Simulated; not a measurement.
# V_O (site 1) in ZrO2 (Pca2_1), charge +1, part 2 of 2

Aim: the structure, spin and electronic states of V_O (site 1) in ZrO2 (Pca2_1) with charge +1. The model is a cell of 96 host atoms with 1 O taken out.

Plane-wave PAW DFT, PBEsol; relaxation and single points of a defect supercell at fixed charge in a uniform background.

So far: Starting point; Relaxation, PBEsol.

### 2. Relaxation, PBEsol (continued)

Level of this step: plane-wave PAW DFT, PBEsol; relaxation of all atoms of a defect supercell at fixed charge in a uniform background; PAW set soft_1.

Relaxation path:

| step | energy less that of the first step (eV) | largest force component (eV/Å) |
| --- | --- | --- |
| 1 | 0.0000 | 2.5286 |
| 2 | -2.0653 | 1.2216 |
| 3 | -2.6348 | 0.0925 |
| 4 | -2.6427 | 0.0336 |
| 5 | -2.6435 | 0.0076 |

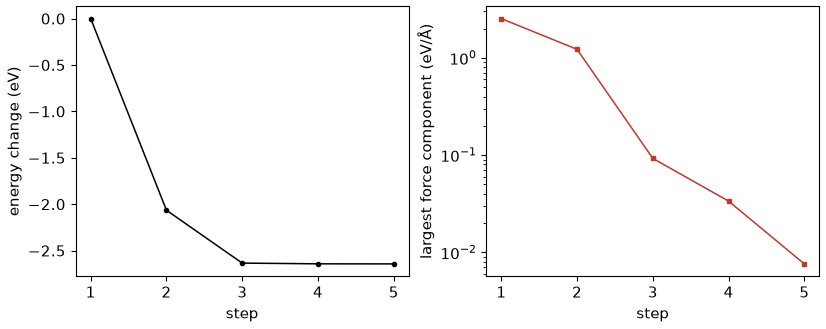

Energy and largest force along the relaxation.

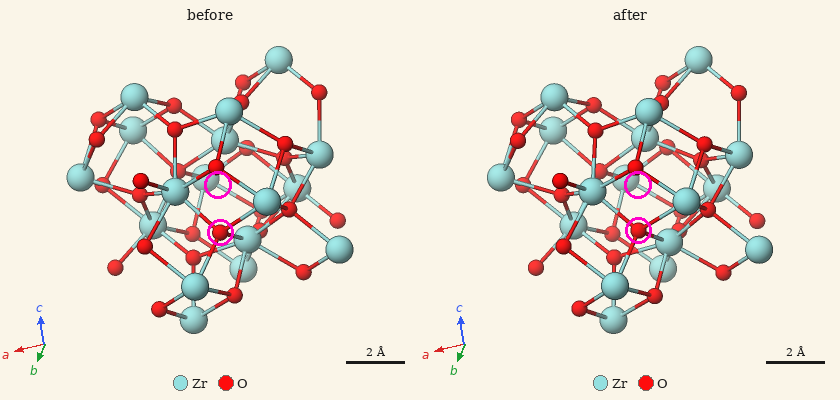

Before and after: the atoms that start within 5 Å of the centre. O91, which moves most, is ringed if it is among them. A ring with no atom in it marks the empty centre.

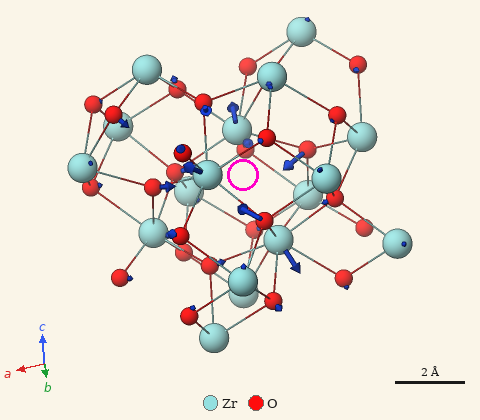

Displacements in the relaxation from the typed sites near the centre, exaggerated, the mean shift taken out; the longest in the cell stands for 0.17 Å. A ring marks the centre wherever it is empty.

The atoms that moved most (Å, from the sites as typed, ahead of the random displacement, the mean shift of all atoms taken out):

| atom | dx | dy | dz | length |
| --- | --- | --- | --- | --- |
| O91 | 0.001 | -0.173 | 0.000 | 0.173 |
| O42 | 0.117 | 0.039 | -0.033 | 0.127 |
| Zr79 | -0.049 | -0.107 | 0.043 | 0.125 |
| Zr77 | 0.099 | 0.036 | 0.063 | 0.123 |
| Zr4 | -0.037 | 0.048 | -0.092 | 0.110 |
| O92 | -0.048 | 0.060 | 0.022 | 0.080 |
| O90 | -0.064 | 0.015 | -0.006 | 0.067 |
| O85 | -0.028 | -0.026 | -0.054 | 0.066 |

The largest force component ends at 0.0076 eV/Å, within the tolerance of 0.02 eV/Å. The energy fell by 2.64 eV, counted from the randomly displaced start.

Neighbours of the ideal centre at the end:

| atom | distance (Å) |
| --- | --- |
| Zr79 | 2.155 |
| Zr4 | 2.262 |
| Zr77 | 2.270 |
| O91 | 2.372 |
| O42 | 2.594 |
| O90 | 2.659 |
| O92 | 2.758 |
| O85 | 2.760 |
| O48 | 2.787 |
| O61 | 2.799 |

### 3. Levels and charges at this geometry

The relaxed structure is kept and the sampling changed to a 2×2×2 shifted mesh. This run also reports how far each state near the gap is spread, and the spin density at the nuclei.

The sampling is now a 2×2×2 shifted mesh.

File qp1_M1.point/input.yaml:

```yaml
crystal:
  checkpoint: "../qp1_M1.relax.run"
  host: checkpoint
total_charge: 1
basis:
  ecutwfc: 420
  xc_grid: 2
hamiltonian:
  xc: pbesol
  pseudopotentials: { kind: paw, paw: { folder: soft_1 }, xc_functional: pbe }
kpoints:
  mp_grid: { grid: [2, 2, 2], shift: [0.5, 0.5, 0.5] }
magnetization:
  spin_polarized: true
  initial_magnetization: 1
  spin_locking: { lock_magnetization: hard }
scf:
  occupations: { method: fermi_dirac, width: 0.01 }
  max_iter: 80
output:
  forces: true
  eigenvalues: true
  charged_corrections:
    epsilon: [5.41, 5.73, 5.43]
    static_epsilon: [22.67, 29.02, 27.41]
    defect_position: [0.548941, 0.534978, 0.554299]
  eigenstates: { localisation: true }
  populations: true
  efg: {}
checkpoint:
  read: "../qp1_M1.relax.run"
  write: "../qp1_M1.point.run"
  compress: false
  write_wavefunctions: false
  write_every: 100000
```

Command:

```bash
$ dft run input.yaml --threads 8 --pin off --max-ram 15073MiB --backend cpu --events-out ev --progress --plain --runs-dir out
```

Numbers of over 12 decimals in the logs are rounded to 6 here.

The program printed:

```text
[...]
crystal.checkpoint: the structure is that of <dir>, a `relax` run, at its step 5: its result, under pbesol at a charge of 1 e; 95 atoms read, 0 with a starting moment; crystal.structure_sha256 for this input is
Zr: output.efg is read without spin–orbit coupling, which moves field gradients at and beside such atoms by some per cent and up to a factor of two; PAW files take it under magnetization.noncollinear and magnetization.spin_orbit
[...]
Crystal: 95 atoms, lattice volume = 1076.888 Å³
Basis set: ecut = 420 eV, 21045 PW (Γ), exchange–correlation on 144×160×144 points (8 copies of the dense FFT grid, shifted against one another)
Bands: 476, of which v1, the nominal top of the filled ones, is band 381 counted from 1 (380 counted from 0)
Symmetry: 1 space group operations
[...]
k-points: 4 of 8 (time reversal used)
[...]
Stability of the state it starts from, as read at its close in the collinear treatment: not read negative (Ritz values of 1 − χ₀K, real part plus size of imaginary part, from 1.1 to 1.5, by its mixing steps under no symmetry); [...]
Starting moments: Σ|m| = 1 μB on 95 of 95 sites; this step starts from the density that it was given
[...]
iter 1 solved again at ethr=4.36e-8 eV; its pass at ethr=3.10e-3 eV (dr2=3.32e-4 eV) is discarded
[...]
SCF iter   5: F=-167633.673137 eV  HF=-167633.673137 eV  |F-HF|=3.03e-8  |Δ(HF+E_count)|=   8.31e-8  Δρ=1.25e-6 (↑1.20e-6 ↓1.25e-6)  dr2=5.24e-8  dr2_m=3.05e-10  M=1.000 μB ∫|m|=1.031 μB  ethr=1.31e-11  ⟨swp⟩=5.0  Hψ=10467  notcnv=0
SCF 1 converged in 5 iterations: F = -167633.673137 eV  dr2 = 5.24e-8
[...]
SCF converged after 5 iterations
Magnetization: 1.0000 μB (381.0000 up, 380.0000 down)
Absolute magnetization: 1.0350 μB (∫|ρ↑−ρ↓|, with the PAW one-centre terms)
[...]
Per-site moments (μB) at R_I (Å): [(0.000561314, 0.836607), (0.00219124, 0.838357), (0.00017259, 0.839068), [... 92 left out ...]
Free energy (F): -167633.673137 eV
[...]
Internal energy: -167633.673137 eV  (E = F + TS)
E sigma→0 (E₀):  -167633.673137 eV
Fermi energy:    14.007530 (↑ 14.235076, ↓ 12.701061) eV
[...]
--- Forces (eV/Å), atoms counted from 1 ---
  atom   1  Zr     0.00447491     0.00736507     0.00400277
  atom   2  Zr    -0.00306998     0.00838059    -0.00201450
  [... 1 atom left out ...]
  atom   4  Zr    -0.00266983     0.00258966    -0.00500793
  [... 37 atoms left out ...]
  atom  42  O      0.00577622     0.00201617     0.00579960
  [... 5 atoms left out ...]
  atom  48  O     -0.00376519     0.00303209     0.00002725
  [... 12 atoms left out ...]
  atom  61  O     -0.00334020    -0.00862625     0.01473830
  [... 15 atoms left out ...]
  atom  77  Zr    -0.00737808     0.00325976    -0.00076900
  [... 1 atom left out ...]
  atom  79  Zr     0.01073494     0.00195135     0.00127986
  [... 5 atoms left out ...]
  atom  85  O     -0.00378274    -0.00403799    -0.00251005
  [... 4 atoms left out ...]
  atom  90  O      0.00378267     0.00444038     0.00467866
  atom  91  O      0.00119904    -0.00604026    -0.00180148
  atom  92  O     -0.00741697     0.00273652     0.00344798
  [... 3 atoms left out ...]
  max |Σ_I F_I| component: 7.97e-5 eV/Å
--- PAW observables at the nuclei: V_zz in 10²¹ V/m², potentials from the cell's mean, atoms counted from 1 ---
  [... 6 lines on atoms farther from the defect left out ...]
  atom   4  Zr V_zz =   +14.274145   η = 0.1328   by run symmetry: allowed
            electrostatic potential = -5926.451032 V   contact ρ = 507900.922824 e/Å³   contact ρ_s (e/Å³): all electrons +0.858716, valence +0.936819
  [... 74 lines on atoms farther from the defect left out ...]
  atom  42  O  V_zz =    -1.168911   η = 0.9712   by run symmetry: allowed
[...]
atom  48  O  V_zz =    +1.713624   η = 0.3091   by run symmetry: allowed
[...]
atom  61  O  V_zz =    -3.131265   η = 0.7922   by run symmetry: allowed
[...]
atom  77  Zr V_zz =    +8.999651   η = 0.3143   by run symmetry: allowed
[...]
atom  79  Zr V_zz =   +13.555005   η = 0.3678   by run symmetry: allowed
[...]
atom  85  O  V_zz =    -1.688679   η = 0.9359   by run symmetry: allowed
[...]
atom  90  O  V_zz =    -2.353188   η = 0.5215   by run symmetry: allowed
[...]
atom  91  O  V_zz =    -1.349225   η = 1.0000   by run symmetry: allowed
[...]
atom  92  O  V_zz =    +2.517758   η = 0.3321   by run symmetry: allowed
[...]
F Makov-Payne    = n/a  (the rows are of the electrons' constant alone; dft place-levels tells what screens the charge)
[...]
--- Band table (eV; the first three rows and the last of 8) ---
[...]
[... further k-points left out ...]
--- Löwdin populations: 95 sites ---
  site symbol       q [e]    m [muB]
     0     Zr     10.5639     0.0012
     1     Zr     10.5587     0.0054
  [... 1 atom left out ...]
     3     Zr     10.6730     0.2296
  [... 37 atoms left out ...]
    41      O      6.6633     0.0104
  [... 5 atoms left out ...]
    47      O      6.6594     0.0033
  [... 12 atoms left out ...]
    60      O      6.6573     0.0032
  [... 15 atoms left out ...]
    76     Zr     10.6591     0.1844
  [... 1 atom left out ...]
    78     Zr     10.6719     0.2647
  [... 5 atoms left out ...]
    84      O      6.6570     0.0145
  [... 4 atoms left out ...]
    89      O      6.6601     0.0043
    90      O      6.6675     0.0105
    91      O      6.6655     0.0012
  [... 3 atoms left out ...]
  spilling = 0.004211 (of n_electrons = 761.000000)
```

The job ended after 3.9 min (8 threads of Arm Neoverse V1, shared host; peak memory 9.4 GiB; 30 min of CPU time).

Under PBEsol at a 2×2×2 shifted mesh the largest force component on this structure is 0.02 eV/Å.

States next to the filling edge at the first k-point, on the run's own zero (eigenstates.tsv). The participation number counts the atoms that a state is spread over, of 95; bands count from 0.

| spin | band | energy (eV) | occupation | participation | largest share on | share |
| --- | --- | --- | --- | --- | --- | --- |
| down | 374 | 10.732 | 1.00 | 20.2 | O86 | 0.11 |
| down | 375 | 10.751 | 1.00 | 21.7 | O61 | 0.09 |
| down | 376 | 10.799 | 1.00 | 29.8 | O35 | 0.09 |
| down | 377 | 10.822 | 1.00 | 34.9 | O69 | 0.06 |
| down | 378 | 10.897 | 1.00 | 30.8 | O18 | 0.07 |
| down | 379 | 10.940 | 1.00 | 35.6 | O70 | 0.05 |
| down | 380 | 14.457 | 0.00 | 13.4 | Zr79 | 0.16 |
| down | 381 | 14.973 | 0.00 | 54.6 | Zr29 | 0.05 |
| down | 382 | 15.008 | 0.00 | 49.2 | Zr78 | 0.05 |
| down | 383 | 15.064 | 0.00 | 45.1 | Zr79 | 0.08 |
| down | 384 | 15.083 | 0.00 | 49.3 | Zr79 | 0.05 |
| up | 375 | 10.748 | 1.00 | 21.9 | O61 | 0.10 |
| up | 376 | 10.794 | 1.00 | 28.6 | O35 | 0.10 |
| up | 377 | 10.820 | 1.00 | 35.1 | O69 | 0.06 |
| up | 378 | 10.894 | 1.00 | 30.2 | O18 | 0.07 |
| up | 379 | 10.938 | 1.00 | 34.2 | O70 | 0.06 |
| up | 380 | 13.554 | 1.00 | 10.2 | Zr79 | 0.20 |
| up | 381 | 14.930 | 0.00 | 36.4 | Zr79 | 0.08 |
| up | 382 | 14.974 | 0.00 | 52.9 | Zr78 | 0.05 |
| up | 383 | 15.009 | 0.00 | 30.3 | Zr79 | 0.14 |
| up | 384 | 15.064 | 0.00 | 49.3 | Zr6 | 0.05 |
| up | 385 | 15.088 | 0.00 | 48.4 | Zr7 | 0.05 |

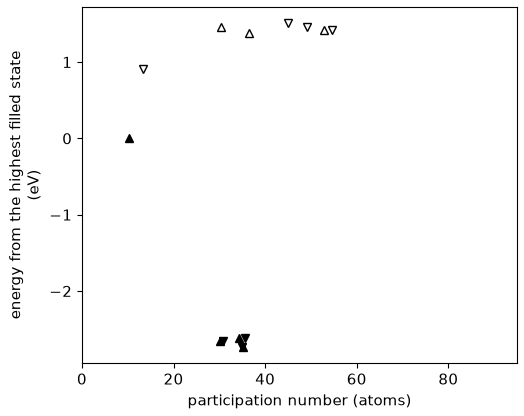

States next to the filling edge at the first k-point: energy against spread. Filled marks are occupied, open marks empty; triangles up and down are the spins.

Under PBEsol at the first k-point of a 2×2×2 shifted mesh, the highest filled state is spin up, spread over 10 of 95 atoms, and the lowest empty one, 0.90 eV above it, is spin down, spread over 13 of 95 atoms.

Löwdin populations of the atoms near the centre, and their excess over far atoms of the same element, which can also hold differences between inequivalent host sites (the log counts sites from 0):

| atom | distance from the centre (Å) | electrons | excess |
| --- | --- | --- | --- |
| Zr79 | 2.16 | 10.672 | 0.107 |
| Zr4 | 2.26 | 10.673 | 0.108 |
| Zr77 | 2.27 | 10.659 | 0.094 |
| O91 | 2.37 | 6.667 | 0.010 |
| O42 | 2.59 | 6.663 | 0.006 |
| O90 | 2.66 | 6.660 | 0.003 |
| O92 | 2.76 | 6.665 | 0.008 |
| O85 | 2.76 | 6.657 | 0.000 |

The largest moments in the atoms' spheres: Zr79 0.06, Zr4 0.05, Zr77 0.04, O85 0.02, O91 0.02, O42 0.01 μB.

Isotropic hyperfine couplings from the contact spin densities (Fermi contact term with core polarisation, no dipolar part), the largest:

| atom | isotope | distance from the centre (Å) | contact spin density (e/Å³) | A (MHz) |
| --- | --- | --- | --- | --- |
| Zr79 | 91Zr | 2.16 | 1.75 | -108.4 |
| Zr4 | 91Zr | 2.26 | 0.859 | -53.1 |
| Zr77 | 91Zr | 2.27 | 0.503 | -31.1 |
| O34 | 17O | 4.22 | 0.123 | -11.1 |
| Zr49 | 91Zr | 4.34 | 0.165 | -10.2 |
| O85 | 17O | 2.76 | 0.0780 | -7.0 |
| O81 | 17O | 4.26 | 0.0764 | -6.9 |
| O42 | 17O | 2.59 | 0.0762 | -6.8 |
| O9 | 17O | 4.24 | 0.0674 | -6.1 |
| O91 | 17O | 2.37 | 0.0656 | -5.9 |

From the caveats of place-levels on the PBEsol run of this state at a 2×2×2 shifted mesh, each cut to its opening words:

- charge +1 (1 μB): it parts from the run at its places by a charge that spreads by about 1.8 Å along one vector (1.8 Å or more is wide), by its potential at epsilon [5.41, 5.73, [...]
- charge +1 (1 μB): flagged: stability check not made

### 4. What came out

| Property | Result |
| --- | --- |
| charge | +1 |
| total moment | 1.00 μB, locked in the input |
| energy gained in the first finished relaxation of this state as set up | 2.64 eV, from the randomly displaced start |
| largest displacement from the ideal sites | 0.17 Å |
| atoms nearest to the centre | Zr 2.16, Zr 2.26, Zr 2.27, O 2.37, O 2.59, O 2.66 Å |
| correction by place-levels, image charge and alignment (PBEsol) | 0.00 eV |
| highest filled state at the first k-point | spin up, spread over 10 of 95 atoms |
| lowest empty state at the first k-point | 0.90 eV above it, spin down, spread over 13 of 95 atoms |
| largest contact hyperfine coupling | -108 MHz (91Zr, Zr79) |

In words: At charge +1 the cell relaxes by 2.64 eV from its start (a figure that depends in part on that start) in its first finished relaxation; after the last one (PBEsol) atoms stand up to 0.17 Å from the ideal sites; at the first k-point the highest filled state is spread over 10 of 95 atoms and the lowest empty one lies 0.90 eV above it. place-levels (PBEsol) holds charge +1 at 1 μB, and puts (+2/+1) at 2.63 eV and (+1/0) at 2.94 eV above the valence top, with a gap of 3.86 eV. The energy fell by 2.643 eV from the randomly displaced start; against the sites as typed, O91 ends farthest off, by 0.17 Å, once the mean shift is taken out. Against a neutral run at the same places, place-levels reads the difference in charge as wide (1.82 Å where it is widest against the cell, wide from 1.76 Å); the carrier so read can be that of either run. Limits: PBEsol makes the gap too small and tends to spread out bound carriers.

[Logs are printed without paths, hosts, clocks, repeated set-up lines and the standing remarks that a program may print on its own settings, such as how far it seeks lower states.]

[Hosts, paths, dates, database ids (printed as entryN), source tags and the programs' standing remarks are cut or masked in the printed files.]

[A defect's name tells the site on which it was built; relaxed atoms can leave that site.]

[For some hosts the program warned that the k-mesh of the response run may be too coarse for force constants and the static dielectric constant; such warnings are not shown here.]
